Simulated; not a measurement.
# Sharvin conductance of ThB2Ru3 (P6/mmm)

Is ThB2Ru3 (P6/mmm) a good ballistic conductor?

Program: an electronic-structure code. Level of theory: plane-wave DFT, PBEsol, PAW files; ballistic transport by layer matching (Landauer), zero bias. Results are calculated unless marked as measured.

## (1) The structure

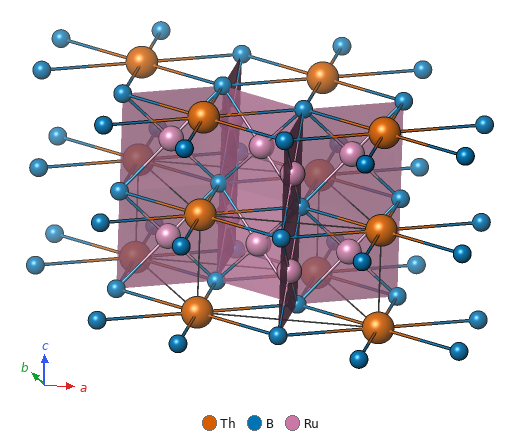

Start, viewed from a free direction; thorium orange, boron blue, ruthenium pink. 1×1×2 cells are drawn. Some periodic images of atoms are drawn too.

Structure file:

```cif
data_structure
_symmetry_space_group_name_H-M 'P 1'
_symmetry_Int_Tables_number 1
_cell_length_a 5.5210
_cell_length_b 5.5210
_cell_length_c 3.0761
_cell_angle_alpha 90.000
_cell_angle_beta 90.000
_cell_angle_gamma 120.000
_cell_volume 81.20
loop_
_atom_site_label
_atom_site_type_symbol
_atom_site_fract_x
_atom_site_fract_y
_atom_site_fract_z
_atom_site_occupancy
Th1 Th 0.00000 0.00000 0.00000 1
B2 B 0.33333 0.66667 0.00000 1
B3 B 0.66667 0.33333 0.00000 1
Ru4 Ru 0.50000 0.00000 0.50000 1
Ru5 Ru 0.50000 0.50000 0.50000 1
Ru6 Ru 0.00000 0.50000 0.50000 1
```

## (2) The bulk crystal

A single point of the primitive cell comes first: the pressure and the density of states show where the cell and the Fermi level stand.

input.yaml reads:

```yaml
crystal:
  lattice:
    - [5.5210064873, 0.0, 0.0]
    - [-2.7605032436, 4.7813318724, 0.0]
    - [0.0, 0.0, 3.07613235]
  atoms:
    - { symbol: Th, position: [0.0, 0.0, 0.0] }
    - { symbol: B, position: [0.3333333333, 0.6666666667, 0.0] }
    - { symbol: B, position: [0.6666666667, 0.3333333333, 0.0] }
    - { symbol: Ru, position: [0.5, 0.0, 0.5] }
    - { symbol: Ru, position: [0.5, 0.5, 0.5] }
    - { symbol: Ru, position: [0.0, 0.5, 0.5] }
hamiltonian:
  xc: pbesol
scf:
  occupations: { method: fermi_dirac, width: 0.05 }
kpoints:
  mp_grid: { grid: [9, 9, 13] }
output:
  dos: { projected: false, e_range: [-8, 6], de: 0.05 }
  forces: true
  stress: true
  write_potential: true
  write_density: true
  volumetric_format: npy
  elf: true
```

On the command line:

```console
$ dft run input.yaml --threads 8 --pin off --max-ram 15360MiB --backend cpu --events-out ev --progress --plain --runs-dir out
```

Numbers of over 12 decimals in the logs are rounded to 6 here.

Log:

```text
Engine: dft, aarch64-unknown-linux-gnu
Pseudopotentials: kind: paw
Pseudopotential: Th, paw, valence charge 12, recommended cutoff 420 eV (normal), Th.paw
Pseudopotential: B, paw, valence charge 3, recommended cutoff 420 eV (normal), B.paw
Pseudopotential: Ru, paw, valence charge 16, recommended cutoff 420 eV (normal), Ru.paw
Functional definition: PBEsol
  exchange = pbesol_x
  correlation = pbesol_c
Crystal: 6 atoms, lattice volume = 81.203 Å³
Basis set: ecut = 420 eV, 1589 PW (Γ), exchange–correlation on 80×80×48 points (8 copies of the dense FFT grid, shifted against one another)
Bands: 40, of which v1, the nominal top of the filled ones, is band 33 counted from 1 (32 counted from 0)
Symmetry: 24 space group operations
Space group: P6/mmm (ITA 191), of the structure as read, at distance tolerance 4.3e-5 Å
k-points: 84 of 1053
Non-local potential: Th, projectors of the file, l = 0: 3, l = 1: 2, l = 2: 2, l = 3: 3
Non-local potential: B, projectors of the file, l = 0: 2, l = 1: 2, l = 2: 1
Non-local potential: Ru, projectors of the file, l = 0: 3, l = 1: 2, l = 2: 2, l = 3: 1
PAW form: soft (Blöchl's): semilocal exchange-correlation on the pseudo side does not see the compensation charge
PAW frozen core: Th, regenerated for the run's functional, and the local potential with it (the file was generated under x = pbe(κ = 0.804, μ = 0.219515), c = pbe(β = 0.066725))
PAW frozen core: B, regenerated for the run's functional, and the local potential with it (the file was generated under x = pbe(κ = 0.804, μ = 0.219515), c = pbe(β = 0.066725))
PAW frozen core: Ru, regenerated for the run's functional, and the local potential with it (the file was generated under x = pbe(κ = 0.804, μ = 0.219515), c = pbe(β = 0.066725))
PAW one-centre angular grid: Th, 590 points (default); XC on 64 Gauss nodes
PAW one-centre angular grid: B, 110 points (default); XC on 64 Gauss nodes
PAW one-centre angular grid: Ru, 590 points (default); XC on 64 Gauss nodes
Initial density: superposition of atomic densities (neutral atoms: chi_scale 0, normalization atom), corrected by the library's trained network
Initial wavefunctions: pseudopotential atomic-orbital guess
Functional: x = pbesol(κ = 0.804, μ = 0.123457), c = pbesol(β = 0.046)
SCF iter   1: F=—  HF=-30814.079190 eV  |F-HF|=—  |Δ(HF+E_count)|=         —  Δρ=5.19e-3  dr2=2.18e-2  ethr=1.77e-3  ⟨swp⟩=5.0  Hψ=11238  notcnv=0  defer=9
preconditioner: auto → Kerker (q_TF=auto, 2.636 Å⁻¹)  [metal: Δε(μ)=0.016 eV  Ē_g=7.281 eV  σ=0.050 eV  W_gap=0.08  n_scr=32 (ndim 8)  ℏωp=26.1 eV  f_vac=0.000  D(μ)=4.73/eV (n_scr^D=44)]
SCF iter   2: F=—  HF=-30814.077672 eV  |F-HF|=—  |Δ(HF+E_count)|=   1.52e-3  Δρ=2.45e-3  dr2=3.95e-3  ethr=3.30e-5  ⟨swp⟩=2.1  Hψ=5269  notcnv=0  defer=33
SCF iter   3: F=—  HF=-30814.076704 eV  |F-HF|=—  |Δ(HF+E_count)|=   9.68e-4  Δρ=5.53e-4  dr2=2.50e-4  ethr=5.98e-6  ⟨swp⟩=2.1  Hψ=4994  notcnv=0  defer=33
SCF iter   4: F=—  HF=-30814.076650 eV  |F-HF|=—  |Δ(HF+E_count)|=   5.41e-5  Δρ=6.07e-5  dr2=1.70e-6  ethr=3.79e-7  ⟨swp⟩=2.0  Hψ=5651  notcnv=0  defer=33
SCF iter   5: F=—  HF=-30814.076646 eV  |F-HF|=—  |Δ(HF+E_count)|=   4.20e-6  Δρ=1.94e-5  dr2=2.72e-7  ethr=2.58e-9  ⟨swp⟩=2.5  Hψ=5998  notcnv=0  defer=33
SCF iter   6: F=-30814.076646 eV  HF=-30814.076646 eV  |F-HF|=1.08e-8  |Δ(HF+E_count)|=   2.98e-8  Δρ=4.21e-6  dr2=1.61e-8  ethr=1.52e-10  ⟨swp⟩=12.5  Hψ=23319  notcnv=0
SCF 1 converged in 6 iterations: F = -30814.076646 eV  dr2 = 1.61e-8
  greatest PAW one-centre occupation: 0.999 electrons in one spin orbital (limit 2), on the Ru atom at site 3 (counted from 0), in its partial waves of l = 0
SCF converged after 6 iterations
Free energy (F): -30814.076646 eV
Harris-Foulkes:  -30814.076646 eV  (|F-HF|=1.08e-8)
Internal energy: -30814.037947 eV  (E = F + TS)
E sigma→0 (E₀):  -30814.057296 eV
Entropy (-TS):   -0.038699 eV (-6.450 meV/atom)
Fermi energy:    19.340838 eV
--- Per-component energies (eV) ---
  E_band       = -205.807941
  E_kinetic    = 1869.484922
  E_local      = -5202.609269  (includes V_loc(G=0)·N_el)
  E_nonlocal   = 1220.813512
  E_hartree    = 1801.258541
  E_xc         = -1020.993229
  E_vxc        = -973.635928  (∫ρ·V_xc dr)
  E_paw        = -22224.869380  (= ΣΔE_a)
  E_vpaw       = -722.369738  (= ΣTr[D̂ρ^β])
  E_aug_tail   = -0.000598  (compensation charges beyond the density's cutoff)
  E_ewald      = -7258.049085
  E_core_change = 0.926638  (= ΣΔE_core)
  E_smearing   = -0.038699  (= −TS)
  E_closure    = 0.000000  (closes the sum)
  Σ components = -30814.076646   (vs F -30814.076646, Δ=0.00e0)
--- Forces (eV/Å), atoms counted from 1 ---
  atom   1  Th     0.00000000     0.00000000     0.00000000
  atom   2  B      0.00000000     0.00000000     0.00000000
  atom   3  B     -0.00000000    -0.00000000    -0.00000000
  atom   4  Ru     0.00000000     0.00000000     0.00000000
  atom   5  Ru     0.00000000     0.00000000     0.00000000
  atom   6  Ru     0.00000000     0.00000000     0.00000000
  max |Σ_I F_I| component: 9.25e-18 eV/Å
--- Stress (GPa, compression-positive) ---
       -4.652638       0.000000      -0.000000
        0.000000      -4.652638      -0.000000
       -0.000000      -0.000000      -6.125613
  P = ⅓ Tr σ = -5.1436 GPa (-51.436 kbar)
--- Band table (eV; the first three rows and the last of 84) ---
  k-point 0: bands = [... 29 lower, 19.3968, 19.3968, 19.6335, 19.6335, 19.6350, 19.7594, 21.1075, 21.1075, ... 3 higher]
  k-point 1: bands = [... 29 lower, 19.1030, 19.1030, 19.5132, 19.9549, 20.1539, 20.1539, 21.0271, 21.1147, ... 3 higher]
  k-point 2: bands = [... 29 lower, 18.7690, 18.7690, 19.2153, 20.4275, 20.4367, 20.4367, 20.8504, 21.2979, ... 3 higher]
  k-point 83: bands = [... 29 lower, 18.5074, 18.5074, 18.7948, 19.6027, 20.1705, 20.3664, 20.3664, 21.2662, ... 3 higher]
```

It took 5.3 s on 8 threads of Arm Neoverse N1, shared host; peak memory 0.67 GiB; 39 s of CPU time.

Reading the cycles: dr2 is the Hartree energy of the density residual (eV), the measure of convergence; HF is the Harris–Foulkes estimate of the energy, which meets the free energy F at convergence.

This step gave:

| Property | Result |
| --- | --- |
| free energy | -30814.0766 eV |
| energy at zero smearing | -30814.0573 eV |
| Fermi energy | 19.34 eV |
| pressure | -5.144 GPa |

The density of states has structure finer than the step of the table below, so its rows give means over 0.5 eV, whole bins alone (the curve runs from -8 to 1.95 eV). Peaks (eV: height): -4.20: 8.18, -3.95: 7.74, -3.65: 7.81, -2.95: 6.49, -2.70: 6.60, -2.20: 8.35, -1.20: 10.3.

Cut short of the highest computed levels, where the bands run out. Density of states against energy, zero at the Fermi level; means over each step:

```tsv
energy (eV)	density of states (states/eV a cell)
-7.5	1.97
-7.0	0.827
-6.5	0.204
-6.0	0.646
-5.5	1.48
-5.0	3.39
-4.5	4.53
-4.0	6.49
-3.5	6.03
-3.0	5.51
-2.5	4.85
-2.0	4.84
-1.5	5.37
-1.0	8.62
-0.5	5.80
0.0	4.31
0.5	2.02
1.0	2.62
1.5	2.59
```

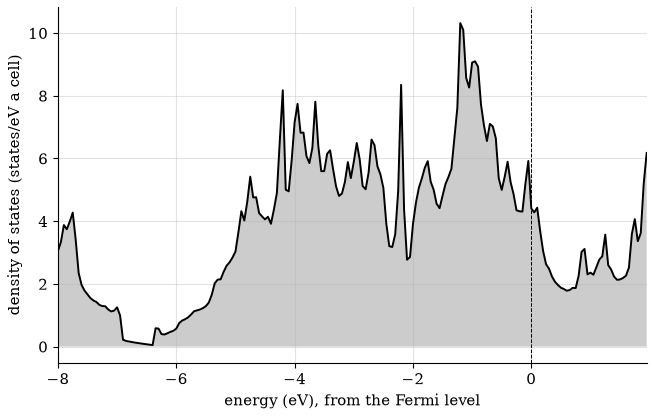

Density of states against energy.

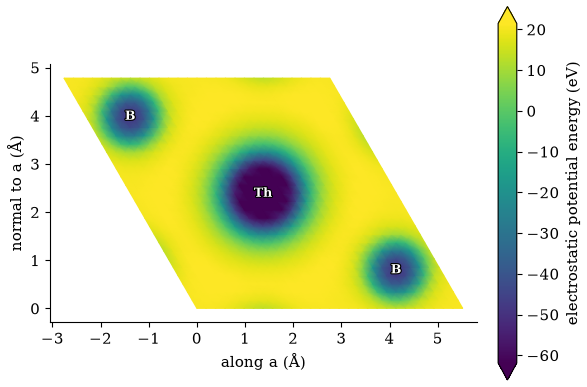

Electrostatic potential energy in the ab plane at fractional z = 0.000, with atoms of Th and B within 0.2 Å of it. With pseudopotentials it is smooth inside the atoms' cores, unlike the true potential. The map starts off the cell's origin, so that atoms lie inside it.

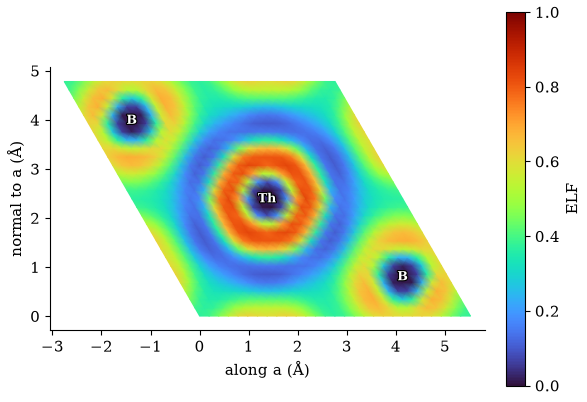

ELF in the ab plane at fractional z = 0.000, with atoms of Th and B within 0.2 Å of it. It is the smooth field of the valence electrons, not physical close to the nuclei. The map starts off the cell's origin, so that atoms lie inside it.

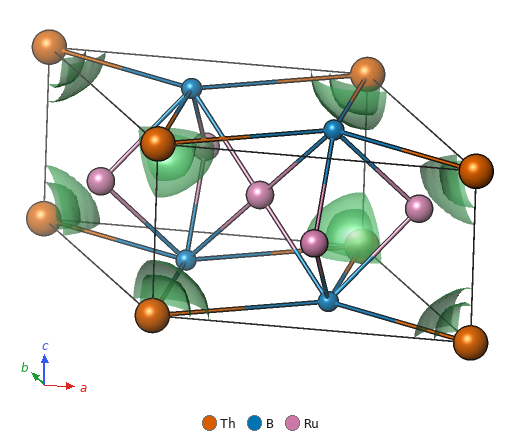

Surface of ELF = 0.76.

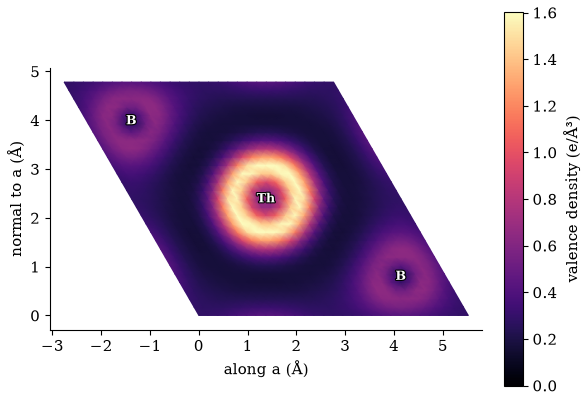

Valence density in the ab plane at fractional z = 0.000, with atoms of Th and B within 0.2 Å of it. It is the smooth field of the valence electrons, not physical close to the nuclei. The map starts off the cell's origin, so that atoms lie inside it.

The pressure of -5.1 GPa shows that this functional would shrink the cell, by an amount that the stiffness sets; the lattice is kept as given.

## (3) Current along the normal of (001)

The cell is set up so that its first two vectors span the (001) plane. A perfect crystal passes every channel, so the count of right-moving states at the Fermi level is the result. The mesh across the current, 16×16, is finer than the density's, because channels open and close sharply across the zone. Energies from -0.27 to 0.27 eV in steps of 0.036 eV cover the slope of the Fermi function at 300 K, so the program can form a conductance.

input.yaml reads:

```yaml
crystal:
  lattice:
    - [5.5210064873, 0.0, 0.0]
    - [-2.7605032436, 4.7813318724, 0.0]
    - [0.0, 0.0, 3.07613235]
  atoms:
    - { symbol: Th, position: [0.0, 0.0, 0.0] }
    - { symbol: B, position: [0.6666666667, 0.3333333333, 0.0] }
    - { symbol: B, position: [0.3333333333, 0.6666666667, 0.0] }
    - { symbol: Ru, position: [0.5, 0.0, 0.5] }
    - { symbol: Ru, position: [0.0, 0.5, 0.5] }
    - { symbol: Ru, position: [0.5, 0.5, 0.5] }
hamiltonian:
  xc: pbesol
scf:
  occupations: { method: fermi_dirac, width: 0.05 }
kpoints:
  mp_grid: { grid: [8, 8, 13] }
output:
  transmission:
    leads: [[0, 0]]
    kmesh: [16, 16]
    e_range: [-0.27, 0.27]
    de: 0.036
```

Log:

```text
[...]
Crystal: 6 atoms, lattice volume = 81.203 Å³
Basis set: ecut = 420 eV, 1589 PW (Γ)
Bands: 40, of which v1, the nominal top of the filled ones, is band 33 counted from 1 (32 counted from 0)
Symmetry: 24 space group operations
[...]
k-points: 70 of 832
[...]
SCF iter   1: F=—  HF=-30814.077191 eV  |F-HF|=—  |Δ(HF+E_count)|=         —  Δρ=5.32e-3  dr2=2.33e-2  ethr=1.77e-3  ⟨swp⟩=5.0  Hψ=9376  notcnv=0  defer=7
[...]
SCF iter   6: F=-30814.074359 eV  HF=-30814.074359 eV  |F-HF|=9.37e-9  |Δ(HF+E_count)|=   2.74e-8  Δρ=4.21e-6  dr2=1.50e-8  ethr=1.52e-10  ⟨swp⟩=6.6  Hψ=7113  notcnv=0
SCF 1 converged in 6 iterations: F = -30814.074359 eV  dr2 = 1.50e-8
[...]
transmission: 24 of 240 steps passed
transmission: 48 of 240 steps passed
[...]
transmission: 240 of 240 steps passed
SCF converged after 6 iterations
Free energy (F): -30814.074359 eV
[...]
Internal energy: -30814.033101 eV  (E = F + TS)
E sigma→0 (E₀):  -30814.053730 eV
Entropy (-TS):   -0.041257 eV (-6.876 meV/atom)
Fermi energy:    19.335281 eV
[...]
--- Band table (eV; the first three rows and the last of 70) ---
  k-point 0: bands = [... 29 lower, 19.3949, 19.3949, 19.6328, 19.6338, 19.6338, 19.7582, 21.1076, 21.1076, ... 3 higher]
  k-point 1: bands = [... 29 lower, 19.1016, 19.1016, 19.5111, 19.9538, 20.1536, 20.1536, 21.0270, 21.1146, ... 3 higher]
  k-point 2: bands = [... 29 lower, 18.7677, 18.7677, 19.2134, 20.4269, 20.4364, 20.4364, 20.8499, 21.2965, ... 3 higher]
  k-point 69: bands = [... 29 lower, 18.4926, 18.6168, 18.8950, 19.5817, 20.2164, 20.3118, 20.4284, 21.2457, ... 3 higher]
--- Transmission ---
  basis      : 235 plane waves across, 8 finite elements along
  points     : 30, standing for a mesh of 16 x 16
  filling    : by the input's occupations and mesh, since the crystals that have channels conduct as metals do. If one of these is a semiconductor, that mesh has misplaced its level
  energies   : 16 from -0.270000 to 0.270000 eV about the Fermi level, 0.036000 eV apart; the leads are filled to 0.000000 eV, and channels, transmission and decay are at 0.018000 eV
  crystal 0  : Th1B2Ru3, at the sites [0, 0], period 3.0761 Å: whole cells are its period
    offset         : up to 0.0000 Å between an atom of the period and one for which it stands
    filled         : 8.8 meV over the level at which it is neutral
    channels       : 3.089844e0 a spin
    conductance    : 9.0541e14 S/m² at 300 K; may be off by some 0.1 % by where its bands' edges are placed, 2.5 % from the k-mesh, 0.1 % from the distance to neutral
```

Elapsed: 7.3 min, on 8 threads; peak memory 1.3 GiB.

Numbers from this step:

```
free energy                                : -30814.0744 eV
energy at zero smearing                    : -30814.0537 eV
cell area                                  : 26.40 Å²
ballistic conductance of the lead          : 9.05e14 S/m²
estimated errors of the lead's conductance : 0.1, 2.5, 0.1 % (band edges, k-mesh, distance from neutral)
lead conductance per cell                  : 3.085 G₀
```

Per spin. Open channels, zone mean, lead against energy, zero at the Fermi level:

```tsv
energy (eV)	open channels, zone mean, lead
-0.270	2.42
-0.234	2.54
-0.198	2.87
-0.162	2.89
-0.126	3.00
-0.090	2.95
-0.054	3.07
-0.018	3.16
0.018	3.09
0.054	3.09
0.090	3.15
0.126	2.84
0.162	2.88
0.198	2.79
0.234	2.88
0.270	2.84
```

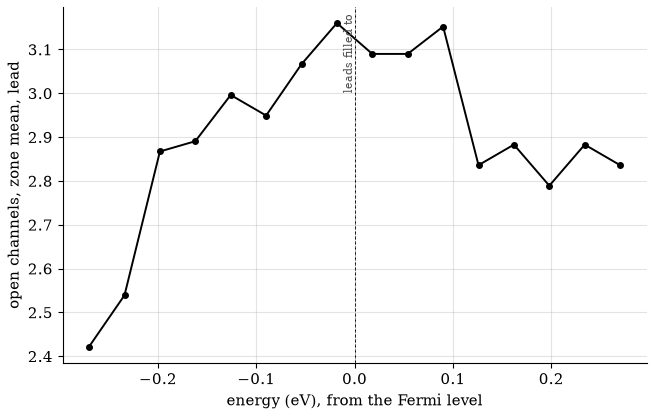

Open channels, zone mean, lead against energy.

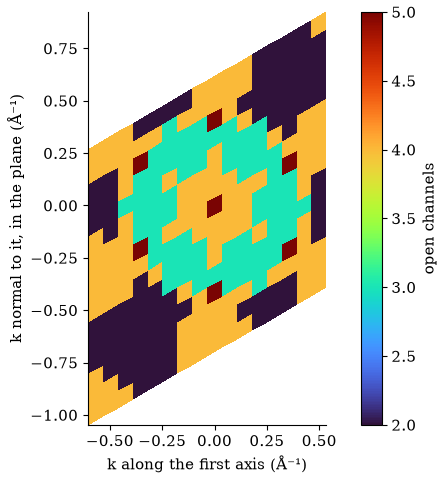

Open channels over k1 and k2. At -0.0180 eV from the Fermi level (the log's summary may quote the solved energy on the other side of it).

K parallel (0, 0); listed up to 1.5 Å⁻¹. Im kz of the slowest decaying states against energy, zero at the Fermi level:

```tsv
energy (eV)	decay 1 (Å⁻¹)	decay 2 (Å⁻¹)	decay 3 (Å⁻¹)	decay 4 (Å⁻¹)
-0.270	0.219	0.279	0.294	0.443
-0.234	0.222	0.277	0.286	0.449
-0.198	0.227	0.276	0.277	0.454
-0.162	0.231	0.269	0.275	0.460
-0.126	0.236	0.260	0.273	0.457
-0.090	0.242	0.252	0.272	0.452
-0.054	0.242	0.248	0.270	0.448
-0.018	0.233	0.255	0.269	0.442
0.018	0.223	0.262	0.267	0.437
0.054	0.213	0.265	0.269	0.432
0.090	0.0260	0.202	0.263	0.275
0.126	0.0341	0.191	0.261	0.282
0.162	0.0369	0.179	0.259	0.289
0.198	0.0360	0.166	0.257	0.296
0.234	0.0317	0.153	0.254	0.302
0.270	0.0226	0.137	0.251	0.308
```

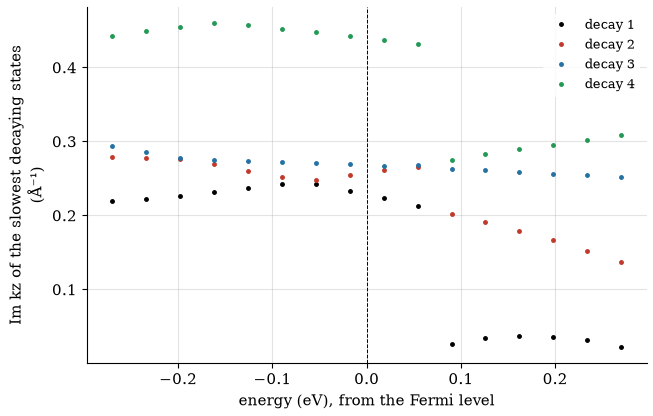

Im kz of the slowest decaying states, plotted against energy.

The program's largest error estimate for it is 2.5 %, from the k-mesh.

By hand: G/A = G0 N/A = 7.748×10⁻⁵ S × 3.085 / 26.40×10⁻²⁰ m² = 0.905×10¹⁵ S/m², with N the thermal mean of the channels per spin.

[end of part 1 of 2]

[Logs are printed without paths, hosts, clocks, repeated set-up lines and the standing remarks that a program may print on its own settings, such as how far it seeks lower states.]

[Hosts, paths, dates, database ids (printed as entryN), source tags and the programs' standing remarks are cut or masked in the printed files.]
